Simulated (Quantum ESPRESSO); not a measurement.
# BN (P6_3mc): zone-centre phonons, part 2 of 3

Aim: the zone-centre modes of BN (P6_3mc).

Quantum ESPRESSO 7.5; DFT LDA, scalar-relativistic, plane waves, PseudoDojo norm-conserving pseudopotentials.

So far. Step 2 (A first look): A gap of 5.0 eV opens on this mesh, so the crystal is taken as an insulator; the start stands at -13 GPa. Step 4 (Self-consistent run for the response): The cell stands at -0.0053 GPa, close enough for phonons. The relaxed cell has a = 2.524, c = 4.176 Å (conventional setting).

### 5. Linear response at Γ

At q = 0 one unit cell holds all displacements; symmetry groups them into irreducible representations that are solved one by one. The response to a field gives ε∞ and the Born charges, which polar modes need.

ph.in

```
phonons
 &inputph
    prefix='x',
    outdir='./tmp',
    fildyn='g.dyn',
    tr2_ph=1.0d-18,
    epsil=.true.,
 /
0.000000000000 0.000000000000 0.000000000000
```

Command:

```console
> OMP_NUM_THREADS=1 mpirun -n 8 ph.x -nk 8 -in ph.in > ph.out
```

What it wrote:

```text
[banners, grids, parts of the stress and lines that vanish by symmetry left out]
[banner, memory and clock lines left out]
Program PHONON v.7.5

     ./tmp/x.save/

     IMPORTANT: XC functional enforced from input :
     Exchange-correlation= PW
                           (   1   4   0   0   0   0   0)
     Any further DFT definition will be discarded
     Please, verify this is what you really want

     G-vector sticks info

     Reading collected, re-writing distributed wavefunctions in ./tmp/

     Number and degeneracy of irreps per q-point
       N         xq(1)         xq(2)         xq(3)   N irreps
       1   0.000000000   0.000000000   0.000000000       8
        1   1   1   1   2   2   2   2

     Calculation of q =    0.0000000   0.0000000   0.0000000

     phonons

     bravais-lattice index     =            4
     lattice parameter (alat)  =       4.7697  a.u.
     unit-cell volume          =     155.4652 (a.u.)^3
     number of atoms/cell      =            4
     number of atomic types    =            2
     kinetic-energy cut-off    =      92.0000  Ry
     charge density cut-off    =     368.0000  Ry
     convergence threshold     =      1.0E-18
     beta                      =       0.7000
     number of iterations used =            4
     Exchange-correlation= PW
                           (   1   4   0   0   0   0   0)

     celldm(1)=    4.76965  celldm(2)=    0.00000  celldm(3)=    1.65441
     celldm(4)=    0.00000  celldm(5)=    0.00000  celldm(6)=    0.00000

     crystal axes: (cart. coord. in units of alat)
               a(1) = (  1.0000  0.0000  0.0000 )
               a(2) = ( -0.5000  0.8660  0.0000 )
               a(3) = (  0.0000  0.0000  1.6544 )

     reciprocal axes: (cart. coord. in units 2 pi/alat)
               b(1) = (  1.0000  0.5774 -0.0000 )
               b(2) = (  0.0000  1.1547  0.0000 )
               b(3) = (  0.0000 -0.0000  0.6044 )

     Atoms inside the unit cell:

     Cartesian axes

     site n.  atom      mass           positions (alat units)
        1  B      10.8100   tau(    1) = (    0.50000    0.28868    1.65390  )
        2  B      10.8100   tau(    2) = (   -0.00000    0.57735    0.82669  )
        3  N      14.0070   tau(    3) = (    0.50000    0.28868    1.03451  )
        4  N      14.0070   tau(    4) = (   -0.00000    0.57735    0.20731  )

     Computing dynamical matrix for
                    q = (   0.0000000   0.0000000   0.0000000 )

     13 Sym.Ops. (with q -> -q+G )

     G cutoff =  212.0613  (  18583 G-vectors)     FFT grid: ( 30, 30, 50)
     number of k points=    95
                       cart. coord. in units 2pi/alat
        k(    1) = (   0.0000000   0.0000000   0.0000000), wk =   0.0017361
        k(    2) = (   0.0000000   0.0000000   0.0755557), wk =   0.0034722
        k(    3) = (   0.0000000   0.0000000   0.1511115), wk =   0.0034722
        [... further k-points left out ...]

     PseudoPot. # 1 for B  read from file:
     ./pseudo/B.upf
     Pseudo is Norm-conserving + core correction, Zval =  3.0
     Using radial grid of 1498 points,  4 beta functions with:
                l(1) =   0
                l(2) =   0
                l(3) =   1
                l(4) =   1

     PseudoPot. # 2 for N  read from file:
     ./pseudo/N.upf
     Pseudo is Norm-conserving + core correction, Zval =  5.0
     Using radial grid of 1058 points,  4 beta functions with:
                l(1) =   0
                l(2) =   0
                l(3) =   1
                l(4) =   1

     Mode symmetry, C_6v (6mm)  point group:

     Electric field:
     Dielectric constant
     Born effective charges as d Force / d E

     Atomic displacements:
     There are    8 irreducible representations

     Representation     1      1 modes -  To be done

     Representation     2      1 modes -  To be done

     Representation     3      1 modes -  To be done

     Representation     4      1 modes -  To be done

     Representation     5      2 modes -  To be done

     Representation     6      2 modes -  To be done

     Representation     7      2 modes -  To be done

     Representation     8      2 modes -  To be done

     Alpha used in Ewald sum =   2.8000

     Electric Fields Calculation

      iter #   1   av.it.:   6.8
      thresh= 1.000E-02 alpha_mix =  0.700 |ddv_scf|^2 =  3.530E-08

      iter #   2   av.it.:  11.8
      thresh= 1.879E-05 alpha_mix =  0.700 |ddv_scf|^2 =  3.520E-10

      iter #   3   av.it.:  12.3
      thresh= 1.876E-06 alpha_mix =  0.700 |ddv_scf|^2 =  2.565E-11

      iter #   4   av.it.:  12.3
      thresh= 5.065E-07 alpha_mix =  0.700 |ddv_scf|^2 =  5.475E-12

      iter #   5   av.it.:  10.8
      thresh= 2.340E-07 alpha_mix =  0.700 |ddv_scf|^2 =  2.240E-14

      iter #   6   av.it.:  11.4
      thresh= 1.497E-08 alpha_mix =  0.700 |ddv_scf|^2 =  1.376E-16

      iter #   7   av.it.:  11.7
      thresh= 1.173E-09 alpha_mix =  0.700 |ddv_scf|^2 =  2.946E-18

      iter #   8   av.it.:  12.0
      thresh= 1.716E-10 alpha_mix =  0.700 |ddv_scf|^2 =  6.799E-21

     End of electric fields calculation

          Dielectric constant in cartesian axis

          (       4.468421029       0.000000000       0.000000000 )
          (      -0.000000000       4.468421029      -0.000000000 )
          (      -0.000000000       0.000000000       4.618501635 )

          Effective charges (d Force / dE) in cartesian axis without acoustic sum rule applied (asr)

           atom    1  B     Mean Z*:        1.84612
      Ex  (        1.81478       -0.00000        0.00000 )
      Ey  (       -0.00000        1.81478       -0.00000 )
      Ez  (        0.00000       -0.00000        1.90880 )
           atom    2  B     Mean Z*:        1.84612
      Ex  (        1.81478       -0.00000        0.00000 )
      Ey  (       -0.00000        1.81478        0.00000 )
      Ez  (        0.00000        0.00000        1.90880 )
           atom    3  N     Mean Z*:       -1.84613
      Ex  (       -1.81481       -0.00000        0.00000 )
      Ey  (       -0.00000       -1.81481       -0.00000 )
      Ez  (        0.00000        0.00000       -1.90876 )
           atom    4  N     Mean Z*:       -1.84613
      Ex  (       -1.81481       -0.00000        0.00000 )
      Ey  (        0.00000       -1.81481        0.00000 )
      Ez  (       -0.00000        0.00000       -1.90876 )

          Effective charges Sum: Mean:       -0.00001
             -0.00005       -0.00000       -0.00000
             -0.00000       -0.00005        0.00000
              0.00000       -0.00000        0.00007

          Effective charges (d Force / dE) in cartesian axis with asr applied:
           atom    1  B     Mean Z*:        1.84612
      E*x (        1.81480        0.00000       -0.00000 )
      E*y (        0.00000        1.81480       -0.00000 )
      E*z (        0.00000       -0.00000        1.90878 )
           atom    2  B     Mean Z*:        1.84612
      E*x (        1.81480        0.00000        0.00000 )
      E*y (        0.00000        1.81480        0.00000 )
      E*z (        0.00000       -0.00000        1.90878 )
           atom    3  N     Mean Z*:       -1.84612
      E*x (       -1.81480       -0.00000       -0.00000 )
      E*y (       -0.00000       -1.81480       -0.00000 )
      E*z (        0.00000       -0.00000       -1.90878 )
           atom    4  N     Mean Z*:       -1.84612
      E*x (       -1.81480        0.00000        0.00000 )
      E*y (        0.00000       -1.81480        0.00000 )
      E*z (       -0.00000        0.00000       -1.90878 )

     Representation #   1 mode #   1

     Self-consistent Calculation

      iter #   1   av.it.:   7.1
      thresh= 1.000E-02 alpha_mix =  0.700 |ddv_scf|^2 =  2.355E-06

      iter #   2   av.it.:  10.5
      thresh= 1.535E-04 alpha_mix =  0.700 |ddv_scf|^2 =  9.552E-09

      iter #   3   av.it.:  11.2
      thresh= 9.774E-06 alpha_mix =  0.700 |ddv_scf|^2 =  1.861E-09

      iter #   4   av.it.:  11.0
      thresh= 4.314E-06 alpha_mix =  0.700 |ddv_scf|^2 =  3.112E-10

      iter #   5   av.it.:  10.8
      thresh= 1.764E-06 alpha_mix =  0.700 |ddv_scf|^2 =  7.559E-13

      iter #   6   av.it.:  10.6
      thresh= 8.694E-08 alpha_mix =  0.700 |ddv_scf|^2 =  8.911E-15

[...]
End of self-consistent calculation

     Convergence has been achieved

     Representation #   2 mode #   2

     Self-consistent Calculation

[...]
End of self-consistent calculation

     Convergence has been achieved

     Representation #   3 mode #   3

     Self-consistent Calculation

[...]
End of self-consistent calculation

     Convergence has been achieved

     Representation #   4 mode #   4

     Self-consistent Calculation

[...]
End of self-consistent calculation

     Convergence has been achieved

     Representation #   5 modes #   5   6

     Self-consistent Calculation

[...]
End of self-consistent calculation

     Convergence has been achieved

     Representation #   6 modes #   7   8

     Self-consistent Calculation

[...]
End of self-consistent calculation

     Convergence has been achieved

     Representation #   7 modes #   9  10

     Self-consistent Calculation

[...]
End of self-consistent calculation

     Convergence has been achieved

     Representation #   8 modes #  11  12

     Self-consistent Calculation

      iter #   1   av.it.:   7.2
      thresh= 1.000E-02 alpha_mix =  0.700 |ddv_scf|^2 =  7.352E-07

      iter #   2   av.it.:  11.6
      thresh= 8.575E-05 alpha_mix =  0.700 |ddv_scf|^2 =  2.444E-09

      iter #   3   av.it.:  11.7
      thresh= 4.943E-06 alpha_mix =  0.700 |ddv_scf|^2 =  1.264E-10

      iter #   4   av.it.:  11.7
      thresh= 1.124E-06 alpha_mix =  0.700 |ddv_scf|^2 =  4.711E-13

      iter #   5   av.it.:  11.5
      thresh= 6.864E-08 alpha_mix =  0.700 |ddv_scf|^2 =  3.913E-15

      iter #   6   av.it.:  11.4
      thresh= 6.256E-09 alpha_mix =  0.700 |ddv_scf|^2 =  1.810E-17

      iter #   7   av.it.:  11.4
      thresh= 4.255E-10 alpha_mix =  0.700 |ddv_scf|^2 =  7.407E-19

     End of self-consistent calculation

     Convergence has been achieved

     Number of q in the star =    1
     List of q in the star:
          1   0.000000000   0.000000000   0.000000000

          Dielectric constant in cartesian axis

          (       4.468421029       0.000000000       0.000000000 )
          (      -0.000000000       4.468421029      -0.000000000 )
          (      -0.000000000       0.000000000       4.618501635 )

          Effective charges (d Force / dE) in cartesian axis without acoustic sum rule applied (asr)

           atom    1  B     Mean Z*:        1.84612
      Ex  (        1.81478       -0.00000        0.00000 )
      Ey  (       -0.00000        1.81478       -0.00000 )
      Ez  (        0.00000       -0.00000        1.90880 )
           atom    2  B     Mean Z*:        1.84612
      Ex  (        1.81478       -0.00000        0.00000 )
      Ey  (       -0.00000        1.81478        0.00000 )
      Ez  (        0.00000        0.00000        1.90880 )
           atom    3  N     Mean Z*:       -1.84613
      Ex  (       -1.81481       -0.00000        0.00000 )
      Ey  (       -0.00000       -1.81481       -0.00000 )
      Ez  (        0.00000        0.00000       -1.90876 )
           atom    4  N     Mean Z*:       -1.84613
      Ex  (       -1.81481       -0.00000        0.00000 )
      Ey  (        0.00000       -1.81481        0.00000 )
      Ez  (       -0.00000        0.00000       -1.90876 )

          Effective charges Sum: Mean:       -0.00001
             -0.00005       -0.00000       -0.00000
             -0.00000       -0.00005        0.00000
              0.00000       -0.00000        0.00007

          Effective charges (d Force / dE) in cartesian axis with asr applied:
           atom    1  B     Mean Z*:        1.84612
      E*x (        1.81480        0.00000       -0.00000 )
      E*y (        0.00000        1.81480       -0.00000 )
      E*z (        0.00000       -0.00000        1.90878 )
           atom    2  B     Mean Z*:        1.84612
      E*x (        1.81480        0.00000        0.00000 )
      E*y (        0.00000        1.81480        0.00000 )
      E*z (        0.00000       -0.00000        1.90878 )
           atom    3  N     Mean Z*:       -1.84612
      E*x (       -1.81480       -0.00000       -0.00000 )
      E*y (       -0.00000       -1.81480       -0.00000 )
      E*z (        0.00000       -0.00000       -1.90878 )
           atom    4  N     Mean Z*:       -1.84612
      E*x (       -1.81480        0.00000        0.00000 )
      E*y (        0.00000       -1.81480        0.00000 )
      E*z (       -0.00000        0.00000       -1.90878 )

     Diagonalizing the dynamical matrix

     q = (    0.000000000   0.000000000   0.000000000 )

 **************************************************************************
     freq (    1) =      -0.084596 [THz] =      -2.821808 [cm-1]
     freq (    2) =      -0.084596 [THz] =      -2.821808 [cm-1]
     freq (    3) =      -0.078730 [THz] =      -2.626158 [cm-1]
     freq (    4) =      14.316082 [THz] =     477.533094 [cm-1]
     freq (    5) =      14.316082 [THz] =     477.533094 [cm-1]
     freq (    6) =      29.499814 [THz] =     984.007876 [cm-1]
     freq (    7) =      29.499814 [THz] =     984.007876 [cm-1]
     freq (    8) =      29.558058 [THz] =     985.950679 [cm-1]
     freq (    9) =      31.442279 [THz] =    1048.801519 [cm-1]
     freq (   10) =      32.426763 [THz] =    1081.640374 [cm-1]
     freq (   11) =      32.426763 [THz] =    1081.640374 [cm-1]
     freq (   12) =      34.097702 [THz] =    1137.376925 [cm-1]
 **************************************************************************

     Mode symmetry, C_6v (6mm)  point group:

     freq (   1-   2) =         -2.8  [cm-1]   --> E_1             I+R
     freq (   3-   3) =         -2.6  [cm-1]   --> A_1             I+R
     freq (   4-   5) =        477.5  [cm-1]   --> E_2             R
     freq (   6-   7) =        984.0  [cm-1]   --> E_2             R
     freq (   8-   8) =        986.0  [cm-1]   --> B_1
     freq (   9-   9) =       1048.8  [cm-1]   --> A_1             I+R
     freq (  10-  11) =       1081.6  [cm-1]   --> E_1             I+R
     freq (  12-  12) =       1137.4  [cm-1]   --> B_1
```

Elapsed: 2.4 min, on 8 MPI ranks of Arm Neoverse V1, shared host; 20 min of CPU time.

Read from the output:

```yaml
miss_of_the_charge_sum_rule: 8.00e-5 e
largest_acoustic_frequency_at_the_zone_centre_before_the_sum_rule: -2.82 cm⁻¹
highest_optical_zone_centre_mode_no_lo_to_term: 1137 cm⁻¹
lowest_optical_zone_centre_mode: 477.5 cm⁻¹
mean_high_frequency_dielectric_constant: 4.518
largest_born_charge_in_size_third_of_the_trace: 1.846 e
```

Born charge (rows field, columns displacement), before the sum rule (e), principal values of the symmetric part by kind of site:

```
atom  atoms with these values    low  middle   high   mean
  B1                        2   1.81    1.81   1.91   1.85
  N3                        2  -1.91   -1.81  -1.81  -1.85
```

In full for B1:

```
1.81 0.00 0.00
0.00 1.81 0.00
0.00 0.00 1.91
```

High-frequency dielectric tensor:

```
4.47 0.00 0.00
0.00 4.47 0.00
0.00 0.00 4.62
```

The acoustic modes at Γ come out as far as 2.8 cm⁻¹ from zero, where they should vanish, a small numerical error; the Born charges miss their sum rule by 8.0e-5 e, which is good.

### 6. Modes with the sum rule

A rigid shift of the crystal must cost nothing, but grids and finite bases break this; the acoustic sum rule is imposed before the matrix is diagonalised again. With Born charges the intensities follow, and the static dielectric tensor.

dynmat.in

```
 &input
    fildyn='g.dyn',
    asr='crystal',
    fileig='dynmat.eig',
    lperm=.true.,
 /
```

Command:

```console
> dynmat.x -in dynmat.in > dynmat.out
```

What it wrote:

```text
[banner, memory and clock lines left out]
Program DYNMAT v.7.5

     Reading Dynamical Matrix from file g.dyn
     ...Force constants read
     ...epsilon and Z* read
     Acoustic Sum Rule: || Z*(ASR) - Z*(orig)|| =    5.015852E-05
     Acoustic Sum Rule: ||dyn(ASR) - dyn(orig)||=    2.797290E-05
     A direction for q was not specified:TO-LO splitting will be absent

     Polarizability (A^3 units)
     multiply by 0.460232 for Clausius-Mossotti correction
         6.358555   -0.000000   -0.000000
         0.000000    6.358555    0.000000
         0.000000   -0.000000    6.633693

     IR activities are in (D/A)^2/amu units

# mode   [cm-1]    [THz]      IR
    1      0.00    0.0000    0.0000
    2      0.00    0.0000    0.0000
    3      0.00    0.0000    0.0000
    4    477.53   14.3161    0.0000
    5    477.53   14.3161    0.0000
    6    984.01   29.4998    0.0000
    7    984.01   29.4998    0.0000
    8    985.95   29.5581    0.0000
    9   1048.80   31.4422   27.5543
   10   1081.64   32.4267   24.9077
   11   1081.64   32.4267   24.9077
   12   1137.38   34.0977    0.0000

Electronic dielectric permittivity tensor (relative, adimensional)
         4.468421   -0.000000   -0.000000
         0.000000    4.468421    0.000000
         0.000000   -0.000000    4.618502

 ... with zone-center polar mode contributions
         6.439413    0.000000   -0.000000
         0.000000    6.439413    0.000000
        -0.000000    0.000000    6.937606

[end of the log left out, with the tail of the file of modes that dynmat.x writes under the same name]
```

It took 0.47 s on 1 thread.

Numbers from this step:

```yaml
mean_static_dielectric_constant: 6.605
```

Unit eigenvectors of the mass-weighted matrix after the sum rule; no LO-TO term. The modes at Γ (shares of kinetic energy by element, %):

```csv
mode,frequency (cm⁻¹),B %,N %
1,0.0,44,56
2,0.0,44,56
3,0.0,44,56
4,477.5,40,60
5,477.5,40,60
6,984.0,60,40
7,984.0,60,40
8,986.0,22,78
9,1048.8,56,44
10,1081.6,56,44
11,1081.6,56,44
12,1137.4,78,22
```

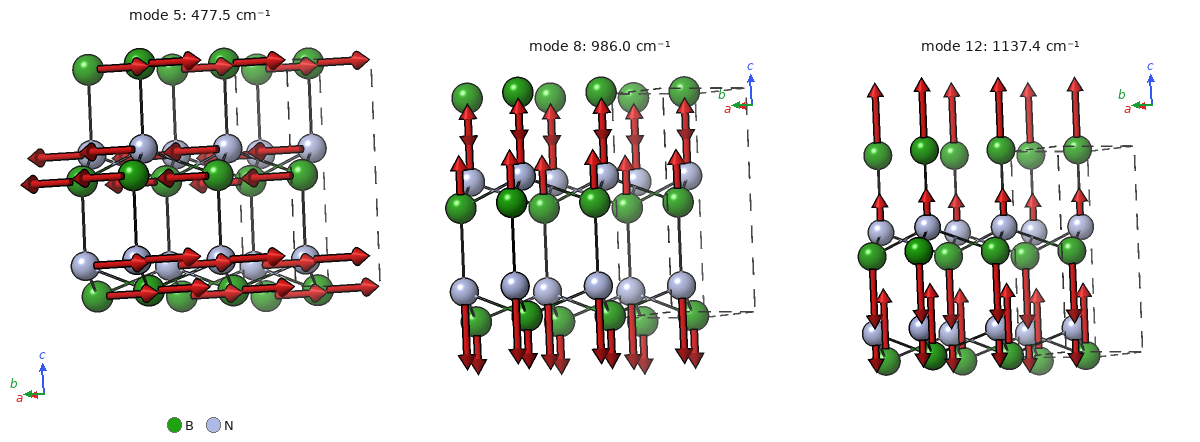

Displacement patterns of modes 5, 8 and 12 at Γ; arrows are exaggerated. 2×3×1 cells are drawn. Some periodic images of atoms are drawn too.

[end of part 2 of 3]

[Host names and launcher messages were left out of these logs when they were recorded.]

[Logs are printed without paths, hosts, clocks, repeated set-up lines and the standing remarks that a program may print on its own settings, such as how far it seeks lower states.]

[Hosts, paths, dates, database ids (printed as entryN), source tags and the programs' standing remarks are cut or masked in the printed files.]
